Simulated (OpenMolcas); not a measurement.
## Run report: Cr⁴⁺, multiconfigurational calculation

- system: Cr⁴⁺, among 6 point charges of −0.75 e at 1.94 Å, octahedron (Oh), whose field is part of the energies.
- method: state-averaged SS-CASPT2, IPEA shift 0.25, imaginary shift 0.1 hartree, closed shells 3s 3p correlated, active space 2 electrons in the shell 3d, basis ANO-RCC-VDZP, DKH2 scalar Hamiltonian, spin-orbit coupling by RASSI with atomic mean-field integrals (OpenMolcas)

Input file:
```
&GATEWAY
Coord
1

Cr 0.0 0.0 0.0
Basis=ANO-RCC-VDZP
Group=XYZ
NoMove
AngMom=0.0 0.0 0.0
AMFI
XField
3 Angstrom 0
1.940000 0.000000 0.000000 -0.750000
0.000000 1.940000 0.000000 -0.750000
0.000000 0.000000 1.940000 -0.750000
&SEWARD
&RASSCF
FileOrb=start.orb
Symmetry=1
Spin=3
nActEl=2 0 0
Inactive=3 6
Ras2=5 0
CIRoot=10 10 1
SDav=10
CIMx=300
Iter=120 100
PrWF=0.3
OrbListing=Nothing
MaxOrb=0
>>> COPY $Project.JobIph JOB001
&RASSCF
FileOrb=start.orb
Symmetry=1
Spin=1
nActEl=2 0 0
Inactive=3 6
Ras2=5 0
CIRoot=15 15 1
SDav=15
CIMx=300
Iter=120 100
PrWF=0.3
OrbListing=Nothing
MaxOrb=0
>>> COPY $Project.JobIph JOB002
&RASSI
NrOfJobIphs=2 10 15
1 2 3 4 5 6 7 8 9 10
1 2 3 4 5 6 7 8 9 10 11 12 13 14 15
IphNames
JOB001
JOB002
EJob
SpinOrbit
DIPRint=1.0
SOCoupling=1000.0
Subsets=2
Property=9
'ANGMOM' 1 'ANGMOM' 2 'ANGMOM' 3 'MLTPL  1' 1 'MLTPL  1' 2 'MLTPL  1' 3
'AMFI' 1 'AMFI' 2 'AMFI' 3
SOProperty=3
'ANGMOM' 1 'ANGMOM' 2 'ANGMOM' 3
>>> COPY JOB001 $Project.JobIph
&CASPT2
Multistate=10 1 2 3 4 5 6 7 8 9 10
NoMult
Frozen=2 3
IPEA=0.25
Imaginary=0.1
MaxIter=60
WThr=0.0 0.3 0.05
PrWF=0.5
NoMix
>>> COPY JOB002 $Project.JobIph
&CASPT2
Multistate=15 1 2 3 4 5 6 7 8 9 10 11 12 13 14 15
NoMult
Frozen=2 3
IPEA=0.25
Imaginary=0.1
MaxIter=60
WThr=0.0 0.3 0.05
PrWF=0.5
NoMix
```

The file start.orb holds starting orbitals from an earlier step. A driver script formed the levels outside the program, from RASSI's spin-orbit matrix and the CASPT2 energies (for multi-state variants, the effective Hamiltonian), averaged over the components of each term or state. The log and the time are those of the CASPT2 step.

Hardware: 1 thread of Arm Neoverse V1, 24 GiB of memory available, shared host.

Launched with:
```bash
OMP_NUM_THREADS=1 MOLCAS_MEM=1689 MOLCAS_PROJECT=a pymolcas a.inp > a.log  # once for each step of the input, in one work folder
```

Log (extracts):
```
--- CASPT2 ---
Orbital specifications:
      -----------------------

      Symmetry species                           1   2
                                                ag  au
      Frozen orbitals                            2   3
      Inactive orbitals                          1   3
      Active orbitals                            5   0
      Secondary orbitals                         7  13
      Deleted orbitals                           0   0
      Number of basis functions                 15  19
Type of calculation                        SS-CASPT2
      Fock operator                              state-specific
      IPEA shift                                 0.25
      Real shift                                 0.00
      Imaginary shift                            0.10
      The input orbitals will be transformed to quasi-canonical
Reference energy:       -1050.9126493342
      E2 (Non-variational):      -0.2273040072
      Shift correction:          -0.0000617921
      E2 (Variational):          -0.2273657993
      Total energy:           -1051.1400151335
      Residual norm:              0.0000001001
      Reference weight:           0.96515
      Contributions to the CASPT2 correlation energy
      Active & Virtual Only:         -0.0032367576
      One Inactive Excited:          -0.0767026081
      Two Inactive Excited:          -0.1473646416
Reference energy:       -1050.9126493342
      E2 (Non-variational):      -0.2273462765
      Shift correction:          -0.0000618387
      E2 (Variational):          -0.2274081151
      Total energy:           -1051.1400574493
      Residual norm:              0.0000001020
      Reference weight:           0.96514
      Contributions to the CASPT2 correlation energy
      Active & Virtual Only:         -0.0032399189
      One Inactive Excited:          -0.0767243649
      Two Inactive Excited:          -0.1473819926
::    CASPT2 Root  1     Total energy:  -1051.14001513
::    CASPT2 Root  2     Total energy:  -1051.14005745
::    CASPT2 Root  3     Total energy:  -1051.14142906
::    CASPT2 Root  4     Total energy:  -1051.13366785
::    CASPT2 Root  5     Total energy:  -1051.13389930
::    CASPT2 Root  6     Total energy:  -1051.13365573
::    CASPT2 Root  7     Total energy:  -1051.12656997
::    CASPT2 Root  8     Total energy:  -1051.06337382
::    CASPT2 Root  9     Total energy:  -1051.06369709
::    CASPT2 Root 10     Total energy:  -1051.06368281
--- CASPT2 ---
Orbital specifications:
      -----------------------

      Symmetry species                           1   2
                                                ag  au
      Frozen orbitals                            2   3
      Inactive orbitals                          1   3
      Active orbitals                            5   0
      Secondary orbitals                         7  13
      Deleted orbitals                           0   0
      Number of basis functions                 15  19
Type of calculation                        SS-CASPT2
      Fock operator                              state-specific
      IPEA shift                                 0.25
      Real shift                                 0.00
      Imaginary shift                            0.10
      The input orbitals will be transformed to quasi-canonical
Reference energy:       -1050.8377780734
      E2 (Non-variational):      -0.2420578377
      Shift correction:          -0.0000743629
      E2 (Variational):          -0.2421322005
      Total energy:           -1051.0799102739
      Residual norm:              0.0000001491
      Reference weight:           0.96123
      Contributions to the CASPT2 correlation energy
      Active & Virtual Only:         -0.0082339912
      One Inactive Excited:          -0.0776683176
      Two Inactive Excited:          -0.1561555289
Reference energy:       -1050.8377780734
      E2 (Non-variational):      -0.2420574399
      Shift correction:          -0.0000743674
      E2 (Variational):          -0.2421318073
      Total energy:           -1051.0799098807
      Residual norm:              0.0000001512
      Reference weight:           0.96123
      Contributions to the CASPT2 correlation energy
      Active & Virtual Only:         -0.0082387276
      One Inactive Excited:          -0.0776651107
      Two Inactive Excited:          -0.1561536016
::    CASPT2 Root  1     Total energy:  -1051.07991027
::    CASPT2 Root  2     Total energy:  -1051.07990988
::    CASPT2 Root  3     Total energy:  -1051.07983733
::    CASPT2 Root  4     Total energy:  -1051.07656935
::    CASPT2 Root  5     Total energy:  -1051.07658824
::    CASPT2 Root  6     Total energy:  -1051.03679251
::    CASPT2 Root  7     Total energy:  -1051.03666913
::    CASPT2 Root  8     Total energy:  -1051.03666089
::    CASPT2 Root  9     Total energy:  -1051.03152972
::    CASPT2 Root 10     Total energy:  -1051.03222392
::    CASPT2 Root 11     Total energy:  -1051.03143232
::    CASPT2 Root 12     Total energy:  -1051.03234010
::    CASPT2 Root 13     Total energy:  -1051.03242197
::    CASPT2 Root 14     Total energy:  -1051.03207564
::    CASPT2 Root 15     Total energy:  -1050.89485619
```

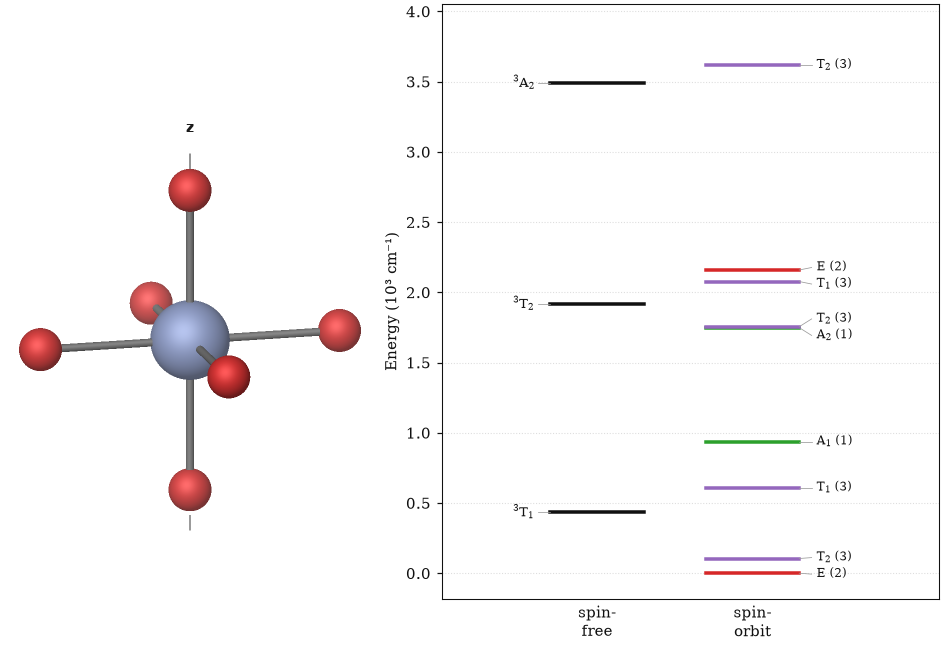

**Figure 1.** Cr⁴⁺ (3d²) among 6 point charges of −0.75 e at 1.94 Å, arranged as: octahedron (Oh), with its levels. Labels give the representation in O, Td, D4 or D3 as the site allows (double group for half-integer spin) where it could be assigned and, in brackets, the degeneracy; spin-free states, where drawn, share the zero of the spin-orbit levels. The ground level is E, doubly degenerate, 100 % from states of spin multiplicity 3. Its principal g values are all close to zero. The next level lies at 105 cm⁻¹ (T₂). The lowest spin-free state is ³T₁, from the free-ion F term; of the same spin there follow at 1,480 cm⁻¹ (³T₂) and 3,060 cm⁻¹ (³A₂) above it.

Results in brief:

- outcome: converged; degenerate states are split by up to 310 cm⁻¹
- energy of the lowest spin-free term: −1051.14050 hartree
- energy of the lowest spin-orbit level: −1051.14248 hartree
- CASPT2 correlation energy: −0.2279 hartree
- largest spread among components of a term: 310.3 cm⁻¹
- lowest reference weight: 0.956
- wall time: 1.7 s

Notes:

The components of ³T1, which symmetry makes degenerate, are split by 310 cm⁻¹ in CASPT2, and those of 3 more by over 50 cm⁻¹. This is an artefact; the levels of such states rest on averages and are uncertain by about as much. To bear in mind: point charges lack covalency, field too small at true ligand charges.
